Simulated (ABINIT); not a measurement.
# MgO (P6_3mc): G0W0 with ABINIT, start to end, part 2 of 3

Aim: the G0W0 gap of MgO (P6_3mc) on PBEsol, step by step.

ABINIT 10.8.3; PBEsol and many-body steps on it, plane waves. Known limits of the many-body steps: not at the basis limit; coarse k mesh.

So far. Step 2 (Ground state): The gap is direct, at Γ.

**3. Bands along the symmetry lines**

Level of this step: DFT, PBEsol, plane waves, norm-conserving pseudopotentials (ABINIT).

Levels along a band path, at the cheap level, show where the edges lie and whether the meshes to come will hold them.

The input, run.abi:

```
acell 3*1.0 Angstrom
rprim 
  3.307786986490 0.000000000027 0.000000000000
  -1.653893493269 2.864627560595 0.000000000000
  0.000000000000 0.000000000000 4.982881670000
ntypat 2
znucl 12 8
natom 4
typat 1 1 2 2
xred 
  0.333333333333 0.666666666667 0.002159740000
  0.666666666667 0.333333333333 0.502159740000
  0.333333333333 0.666666666667 0.402440260000
  0.666666666667 0.333333333333 0.902440260000
pp_dirpath "pseudos"
pseudos "Mg.upf, O.upf"
ecut 38
iscf -2
irdden 1
kptopt 0
nkpt 75
kpt 
  0.00000000 0.00000000 0.00000000
  0.06250000 0.00000000 0.00000000
  0.12500000 0.00000000 0.00000000
  0.18750000 0.00000000 0.00000000
  0.25000000 0.00000000 0.00000000
  0.31250000 0.00000000 0.00000000
  0.37500000 0.00000000 0.00000000
  0.43750000 0.00000000 0.00000000
  0.50000000 0.00000000 0.00000000
  0.47916667 0.04166667 0.00000000
  0.45833333 0.08333333 0.00000000
  0.43750000 0.12500000 0.00000000
  0.41666666 0.16666666 0.00000000
  0.39583333 0.20833333 0.00000000
  0.37500000 0.25000000 0.00000000
  0.35416666 0.29166666 0.00000000
  0.33333333 0.33333333 0.00000000
  0.29166666 0.29166666 0.00000000
  0.25000000 0.25000000 0.00000000
  0.20833333 0.20833333 0.00000000
  0.16666666 0.16666666 0.00000000
  0.12500000 0.12500000 0.00000000
  0.08333333 0.08333333 0.00000000
  0.04166667 0.04166667 0.00000000
  0.00000000 0.00000000 0.00000000
  0.00000000 0.00000000 0.06250000
  0.00000000 0.00000000 0.12500000
  0.00000000 0.00000000 0.18750000
  0.00000000 0.00000000 0.25000000
  0.00000000 0.00000000 0.31250000
  0.00000000 0.00000000 0.37500000
  0.00000000 0.00000000 0.43750000
  0.00000000 0.00000000 0.50000000
  0.06250000 0.00000000 0.50000000
  0.12500000 0.00000000 0.50000000
  0.18750000 0.00000000 0.50000000
  0.25000000 0.00000000 0.50000000
  0.31250000 0.00000000 0.50000000
  0.37500000 0.00000000 0.50000000
  0.43750000 0.00000000 0.50000000
  0.50000000 0.00000000 0.50000000
  0.47916667 0.04166667 0.50000000
  0.45833333 0.08333333 0.50000000
  0.43750000 0.12500000 0.50000000
  0.41666666 0.16666666 0.50000000
  0.39583333 0.20833333 0.50000000
  0.37500000 0.25000000 0.50000000
  0.35416666 0.29166666 0.50000000
  0.33333333 0.33333333 0.50000000
  0.29166666 0.29166666 0.50000000
  0.25000000 0.25000000 0.50000000
  0.20833333 0.20833333 0.50000000
  0.16666666 0.16666666 0.50000000
  0.12500000 0.12500000 0.50000000
  0.08333333 0.08333333 0.50000000
  0.04166667 0.04166667 0.50000000
  0.00000000 0.00000000 0.50000000
  0.50000000 0.00000000 0.50000000
  0.50000000 0.00000000 0.43750000
  0.50000000 0.00000000 0.37500000
  0.50000000 0.00000000 0.31250000
  0.50000000 0.00000000 0.25000000
  0.50000000 0.00000000 0.18750000
  0.50000000 0.00000000 0.12500000
  0.50000000 0.00000000 0.06250000
  0.50000000 -0.00000000 0.00000000
  0.33333333 0.33333333 0.50000000
  0.33333333 0.33333333 0.43750000
  0.33333333 0.33333333 0.37500000
  0.33333333 0.33333333 0.31250000
  0.33333333 0.33333333 0.25000000
  0.33333333 0.33333333 0.18750000
  0.33333333 0.33333333 0.12500000
  0.33333333 0.33333333 0.06250000
  0.33333333 0.33333333 0.00000000
istwfk *1
nband 27
nbdbuf 6
tolwfr 1e-07
nstep 50
prtwf 0
prtvol 0
indata_prefix "in"
outdata_prefix "out"
tmpdata_prefix "tmp"
```

Launch:

```sh
$ OMP_NUM_THREADS=1 mpirun -n 4 abinit run.abi > log
```

Numbers of over 12 decimals in the logs are rounded to 6 here.

Output:

```text
.Version 10.8.3 of ABINIT. v10.8.2 released Aug 2026.

 Symmetries : space group P6_3 m c (#186); Bravais hP (primitive hexag.)
[... echo of the input left out ...]
== DATASET  1 ==================================================================
-   mpi_nproc: 4, omp_nthreads: 1 (-1 if OMP is not activated)

--- !DatasetInfo
iteration_state: {dtset: 1, }
dimensions: {natom: 4, nkpt: 75, mband: 27, nsppol: 1, nspinor: 1, nspden: 1, mpw: 3594, }
cutoff_energies: {ecut:  38.0, pawecutdg:  -1.0, }
electrons: {nelect:   3.20000000E+01, charge:   0.00000000E+00, occopt:   1.00000000E+00, tsmear:   1.00000000E-02, }

 Real(R)+Recip(G) space primitive vectors, cartesian coordinates (Bohr,Bohr^-1):
 R(1)=  6.2508115  0.0000000  0.0000000  G(1)=  0.1599792  0.0923641  0.0000000
 R(2)= -3.1254057  5.4133615  0.0000000  G(2)=  0.0000000  0.1847281  0.0000000
 R(3)=  0.0000000  0.0000000  9.4162817  G(3)=  0.0000000  0.0000000  0.1061990
 Unit cell volume ucvol=  3.1862722E+02 bohr^3
 Angles (23,13,12)=  9.00000000E+01  9.00000000E+01  1.20000000E+02 degrees

 getcut: wavevector=  0.0000  0.0000  0.0000  ngfft=  36  36  54
         ecut(hartree)=     38.000   => boxcut(ratio)=   2.06660

--- Pseudopotential description ------------------------------------------------
- Mg Generated using ONCVPSP code by D. R. Hamann
- 12.00000  10.00000  180301                  znucl, zion, pspdat
12 -116133 1 -1 1510                          pspcod,pspxc,lmax,lloc,mmax
     nproj     2     2     0
  pspatm : epsatm=    9.18226799
         --- l  ekb(1:nproj) -->
             0    2.230603   -0.826587
             1   -6.503151   -2.501445
 pspatm: atomic psp has been read  and splines computed

- O Generated using ONCVPSP code by D. R. Hamann
-  8.00000   6.00000  180301                  znucl, zion, pspdat
12 -116133 2 -1 936                           pspcod,pspxc,lmax,lloc,mmax
     nproj     2     2     1
  pspatm : epsatm=    6.22910120
         --- l  ekb(1:nproj) -->
             0    6.050032    0.820363
[...]
2   -1.335834
 pspatm: atomic psp has been read  and splines computed

--------------------------------------------------------------------------------

================================================================================
 prteigrs : about to open file out_EIG
 Non-SCF case, kpt    1 (  0.00000  0.00000  0.00000), residuals and eigenvalues=
  8.65E-08  7.59E-08  8.78E-09  3.02E-08  9.08E-09  5.24E-08  1.20E-08  3.53E-08
  7.94E-08  2.42E-08  5.63E-08  2.28E-08  4.82E-08  1.03E-08  4.78E-08  3.39E-08
  4.03E-08  3.65E-08  7.11E-08  2.95E-08  6.97E-08  8.90E-08  5.23E-08  4.58E-07
[...]
-2.5454E+00 -2.5452E+00 -1.3339E+00 -1.3320E+00 -1.3317E+00 -1.3317E+00
 -1.3314E+00 -1.3314E+00 -5.1013E-01 -4.7903E-01 -3.8855E-02  5.4033E-02
  5.4033E-02  6.6665E-02  6.6665E-02  8.3006E-02  2.0666E-01  3.9239E-01
[...]
Non-SCF case, kpt    3 (  0.12500  0.00000  0.00000), residuals and eigenvalues=
[...]
Non-SCF case, kpt   74 (  0.33333  0.33333  0.06250), residuals and eigenvalues=
[...]
Non-SCF case, kpt   75 (  0.33333  0.33333  0.00000), residuals and eigenvalues=
[...]
1.0549E-02  3.5105E-02  3.7875E-02  3.7875E-02  3.8208E-01  3.8514E-01
  4.5217E-01  4.5217E-01  5.6203E-01  5.6346E-01  5.6346E-01  7.0237E-01
[...]
--- !ResultsGS
iteration_state: {dtset: 1, }
comment   : Summary of ground state results
lattice_vectors:
- [  6.2508115,   0.0000000,   0.0000000, ]
- [ -3.1254057,   5.4133615,   0.0000000, ]
- [  0.0000000,   0.0000000,   9.4162817, ]
lattice_lengths: [   6.25081,    6.25081,    9.41628, ]
lattice_angles: [ 90.000,  90.000, 120.000, ] # degrees, (23, 13, 12)
lattice_volume:   3.1862722E+02
convergence: {deltae:  0.000E+00, res2:  0.000E+00, residm:  9.980E-08, diffor:  0.000E+00, }
etotal    :  -1.51806572E+02
entropy   :   0.00000000E+00
fermie    :   8.30057598E-02
cartesian_stress_tensor: null
pressure_GPa: null
xred      :
- [  3.3333E-01,   6.6667E-01,   2.1597E-03, Mg]
- [  6.6667E-01,   3.3333E-01,   5.0216E-01, Mg]
- [  3.3333E-01,   6.6667E-01,   4.0244E-01,  O]
- [  6.6667E-01,   3.3333E-01,   9.0244E-01,  O]
cartesian_forces: null
force_length_stats: {min: null, max: null, mean: null, }

 Integrated electronic density in atomic spheres:
 ------------------------------------------------
 Atom  Sphere_radius  Integrated_density
[...]
================================================================================

 ----iterations are completed or convergence reached----

 Mean square residual over all n,k,spin=   39.631E-09; max=  99.805E-09
 reduced coordinates (array xred) for    4 atoms
[...]
cartesian coordinates (angstrom) at end:
    1     -1.6e-11     1.909752     0.010762
    2      1.653893     0.954876     2.502203
    3     -1.6e-11     1.909752     2.005312
    4      1.653893     0.954876     4.496753
 length scales=  1.889726125908  1.889726125908  1.889726125908 bohr
              =  1.000000000000  1.000000000000  1.000000000000 angstroms
 prteigrs : about to open file out_EIG
 Eigenvalues (hartree) for nkpt=  75  k points:
 kpt#   1, nband= 27, wtk=  1.00000, kpt=  0.0000  0.0000  0.0000 (reduced coord)
[...]
kpt#   2, nband= 27, wtk=  1.00000, kpt=  0.0625  0.0000  0.0000 (reduced coord)
[...]
kpt#   3, nband= 27, wtk=  1.00000, kpt=  0.1250  0.0000  0.0000 (reduced coord)
[...]
kpt#  74, nband= 27, wtk=  1.00000, kpt=  0.3333  0.3333  0.0625 (reduced coord)
[...]
0.70439    0.85602    0.92368
 kpt#  75, nband= 27, wtk=  1.00000, kpt=  0.3333  0.3333  0.0000 (reduced coord)
[...]
-0.47848   -0.47848   -0.02014    0.01055    0.01055    0.03511    0.03787    0.03787
   0.38208    0.38514    0.45217    0.45217    0.56203    0.56346    0.56346    0.70237
   0.70237    0.86206    0.92731

== END DATASET(S) ==============================================================
================================================================================

 -outvars: echo values of variables after computation  --------
            nband          27
             nkpt          75
          spgroup         186
 [... the other variables as echoed above ...]

 Calculation completed.
```

The job ended after 20 s (4 MPI ranks of Arm Neoverse V2, shared host; peak memory 0.36 GiB).

This step gave:

| Property | Result |
| --- | --- |
| gap | 3.365 eV |
| k of the valence top | 0, 0, 0 |
| k of the conduction bottom | 0, 0, 0 |
| least direct gap | 3.365 eV |

The gap is 3.365 eV, as in the run before at this level.

The electronic bands at the labelled points (eV, zero at the top of the highest filled band):

```csv
point,band 13,band 14,band 15,band 16,band 17,band 18,band 19,band 20
Γ,-0.79,-0.44,-0.44,0.00,3.36,8.42,10.22,14.00
M,-1.78,-1.32,-0.84,-0.52,7.62,7.97,9.11,10.66
K,-1.97,-1.30,-1.23,-1.23,8.14,8.22,10.05,10.05
Γ,-0.79,-0.44,-0.44,0.00,3.36,8.42,10.22,14.00
A,-0.62,-0.62,-0.62,-0.62,5.88,5.88,13.10,13.10
L,-0.95,-0.95,-0.73,-0.73,7.24,7.24,10.69,10.69
H,-2.14,-2.14,-0.39,-0.39,8.33,8.33,9.81,9.81
A,-0.62,-0.62,-0.62,-0.62,5.88,5.88,13.10,13.10
jump to L,-0.95,-0.95,-0.73,-0.73,7.24,7.24,10.69,10.69
M,-1.78,-1.32,-0.84,-0.52,7.62,7.97,9.11,10.66
jump to H,-2.14,-2.14,-0.39,-0.39,8.33,8.33,9.81,9.81
K,-1.97,-1.30,-1.23,-1.23,8.14,8.22,10.05,10.05
```

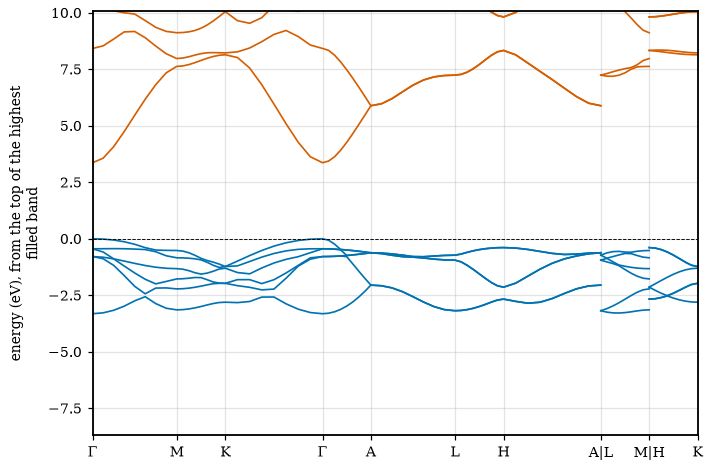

Electronic bands along the path; lines of filled and empty bands in two colours.

**4. Empty states on the mesh, 3×3×4 mesh, 186 bands**

The sums over transitions need many empty states on a uniform mesh; this step solves for them.

The input, run.abi:

```
acell 3*1.0 Angstrom
rprim 
  3.307786986490 0.000000000027 0.000000000000
  -1.653893493269 2.864627560595 0.000000000000
  0.000000000000 0.000000000000 4.982881670000
ntypat 2
znucl 12 8
natom 4
typat 1 1 2 2
xred 
  0.333333333333 0.666666666667 0.002159740000
  0.666666666667 0.333333333333 0.502159740000
  0.333333333333 0.666666666667 0.402440260000
  0.666666666667 0.333333333333 0.902440260000
pp_dirpath "pseudos"
pseudos "Mg.upf, O.upf"
ecut 38
ngkpt 3 3 4
nshiftk 1
shiftk 0 0 0
kptopt 1
chksymbreak 0
irdden 1
istwfk *1
nband 186
prtvol 0
optdriver 6
gwr_task "HDIAGO"
paral_kgb 0
occopt 1
indata_prefix "in"
outdata_prefix "out"
tmpdata_prefix "tmp"
```

Output:

```text
[banner, memory and clock lines left out]
.Version 10.8.3 of ABINIT. v10.8.2 released Aug 2026.

 Symmetries : space group P6_3 m c (#186); Bravais hP (primitive hexag.)
[... echo of the input left out ...]
== DATASET  1 ==================================================================
-   mpi_nproc: 4, omp_nthreads: 1 (-1 if OMP is not activated)

--- !DatasetInfo
iteration_state: {dtset: 1, }
dimensions: {natom: 4, nkpt: 9, mband: 186, nsppol: 1, nspinor: 1, nspden: 1, mpw: 3588, }
cutoff_energies: {ecut:  38.0, pawecutdg:  -1.0, }
electrons: {nelect:   3.20000000E+01, charge:   0.00000000E+00, occopt:   1.00000000E+00, tsmear:   1.00000000E-02, }

.Using double precision arithmetic; gwpc =  8

- Reading GS density from: in_DEN

--- Pseudopotential description ------------------------------------------------
- Mg Generated using ONCVPSP code by D. R. Hamann
- 12.00000  10.00000  180301                  znucl, zion, pspdat
12 -116133 1 -1 1510                          pspcod,pspxc,lmax,lloc,mmax
     nproj     2     2     0
  pspatm : epsatm=    9.18226799
         --- l  ekb(1:nproj) -->
             0    2.230603   -0.826587
             1   -6.503151   -2.501445
 pspatm: atomic psp has been read  and splines computed

- O Generated using ONCVPSP code by D. R. Hamann
-  8.00000   6.00000  180301                  znucl, zion, pspdat
12 -116133 2 -1 936                           pspcod,pspxc,lmax,lloc,mmax
     nproj     2     2     1
  pspatm : epsatm=    6.22910120
         --- l  ekb(1:nproj) -->
             0    6.050032    0.820363
             1   -4.739617   -1.153841
             2   -1.335834
 pspatm: atomic psp has been read  and splines computed

   9.86327628E+02                                ecore*ucvol(ha*bohr**3)

 Total charge density [el/Bohr^3]
)     Maximum=    3.3836E+00  at reduced coord.    0.7222    0.3889    0.5185
)     Minimum=    3.5249E-03  at reduced coord.    0.0000    0.0000    0.1667
   Integrated=    3.2000E+01

 === KS gaps after direct diagonalization ===
 Direct band gap semiconductor
 Fundamental gap:     3.365 (eV)
   VBM:     2.259 (eV) at k: [ 0.0000E+00,  0.0000E+00,  0.0000E+00]
   CBM:     5.624 (eV) at k: [ 0.0000E+00,  0.0000E+00,  0.0000E+00]
 Direct gap:         3.365 (eV) at k: [ 0.0000E+00,  0.0000E+00,  0.0000E+00]

== END DATASET(S) ==============================================================

 -outvars: echo values of variables after computation  --------
           etotal      0.0000000000E+00
            nband         186
             nkpt           9
          spgroup         186
 [... the other variables as echoed above ...]

 Calculation completed.
```

Elapsed: 1.7 min, on 4 MPI ranks; peak memory 3 GiB; 6.9 min of CPU time.

Numbers from this step:

```
gap                                                           : 3.365 eV
k of the valence top                                          : 0, 0, 0
k of the conduction bottom                                    : 0, 0, 0
least direct gap                                              : 3.365 eV
k points computed                                             : 9
lowest point of the top converged band, above the valence top : 122.0143 eV
```

On this mesh the gap is 3.365 eV.

**5. Screening, 3×3×4 mesh, 178 bands, screening to 179.6 eV**

The RPA dielectric matrix is built and inverted for each q.

This step: RPA screening on PBEsol, plane waves, norm-conserving pseudopotentials.

run.abi, as its differences from that of step 4:

```diff
@@ -22,10 +22,11 @@
 chksymbreak 0
-irdden 1
 istwfk *1
-nband 186
-prtvol 0
-optdriver 6
-gwr_task "HDIAGO"
-paral_kgb 0
 occopt 1
+irdwfk 1
+optdriver 3
+nband 178
+ecuteps 6.6
+inclvkb 2
+awtr 1
+symchi 1
 indata_prefix "in"
```

Output:

```text
.Version 10.8.3 of ABINIT. v10.8.2 released Aug 2026.

 Symmetries : space group P6_3 m c (#186); Bravais hP (primitive hexag.)
[... echo of the input left out ...]
== DATASET  1 ==================================================================
-   mpi_nproc: 4, omp_nthreads: 1 (-1 if OMP is not activated)

--- !DatasetInfo
iteration_state: {dtset: 1, }
dimensions: {natom: 4, nkpt: 9, mband: 178, nsppol: 1, nspinor: 1, nspden: 1, mpw: 3588, }
cutoff_energies: {ecut:  38.0, pawecutdg:  -1.0, }
electrons: {nelect:   3.20000000E+01, charge:   0.00000000E+00, occopt:   1.00000000E+00, tsmear:   1.00000000E-02, }

 SCREENING: Calculation of the susceptibility and dielectric matrices

 Based on a program developped by R.W. Godby, V. Olevano, G. Onida, and L. Reining.
 Incorporated in ABINIT by V. Olevano, G.-M. Rignanese, and M. Torrent.
.Using double precision arithmetic ; gwpc =  8

[... cell and pseudopotentials left out ...]
--------------------------------------------------------------------------------

 ==== K-mesh for the wavefunctions ====
 Number of points in the irreducible wedge :     9
[... list of points left out ...]
 Together with 12 symmetry operations and time-reversal symmetry
 yields    36 points in the full Brillouin Zone.

 ==== Q-mesh for the screening function ====
 Number of points in the irreducible wedge :     9
[... list of points left out ...]
 Together with 12 symmetry operations and time-reversal symmetry
 yields    36 points in the full Brillouin Zone.

 setmesh: FFT mesh size selected  =    24x   24x   40
          total number of points  =        23040

 vcoul_init : cutoff-mode = AUXILIARY_FUNCTION
 q-points for optical limit:   1
     1)      0.000010    0.000020    0.000030

- screening: taking advantage of time-reversal symmetry
- Maximum band index for partially occupied states nbvw = 16
- Remaining bands to be divided among processors   nbcw = 162
- Number of bands treated by each node ~40

 Number of electrons calculated from density =   32.0000; Expected =   32.0000
 average of density, n =  0.100431
 r_s =    1.3346
 omega_plasma =   30.5696 [eV]

 calculating chi0 at frequencies [eV] :
  1    0.000000E+00    0.000000E+00
  2    0.000000E+00    3.056956E+01

--------------------------------------------------------------------------------
  q-point number  1        q = ( 0.000000, 0.000000, 0.000000) [r.l.u.]
--------------------------------------------------------------------------------
[... chi0 elements left out ...]
 For q-point:  0.000010 0.000020 0.000030
  dielectric constant =   3.0744
  dielectric constant without local fields =   3.3221

  Average fulfillment of the sum rule on Im[epsilon] for q-point    1 :     70.22  [%]
[... wings left out ...]
  q-point number  2        q = ( 0.333333, 0.000000, 0.000000) [r.l.u.]
--------------------------------------------------------------------------------
[... chi0 elements left out ...]
  Average fulfillment of the sum rule on Im[epsilon] for q-point    2 :     74.52  [%]

 [... 7 further q-points ...]
```

Elapsed: 53 s, on 4 MPI ranks; peak memory 1.1 GiB.

This step gave:

```
ε∞ with local fields, on this mesh, along the program's q direction : 3.074
the same without local fields                                       : 3.322
plasma frequency                                                    : 30.57 eV
plane waves in the screening matrix                                 : 263
```

Local fields lower ε∞ by 7 %. On a Γ-centred mesh this coarse the value itself is usually too large, while a short band sum pulls it down.

[end of part 2 of 3]

[Paths, hosts, dates, memory and timing lines, banners, echoed tables and standing remarks are left out of the program output.]

[Logs are printed without paths, hosts, clocks, repeated set-up lines and the standing remarks that a program may print on its own settings, such as how far it seeks lower states.]

[Runs of the session that timed out or met a known fault of the program may be left out.]

[Hosts, paths, dates, database ids (printed as entryN), source tags and the programs' standing remarks are cut or masked in the printed files.]

[G0W0 gaps are taken among the corrected bands and points alone; a level outside them can change the order at an edge.]

[Where the unnamed code stands beside ABINIT at settings called matched, ABINIT's density can come from a denser mesh and the files from another edition; pairs whose starting gaps differed by over 0.03 eV were left out, so agreement reads better than it is.]
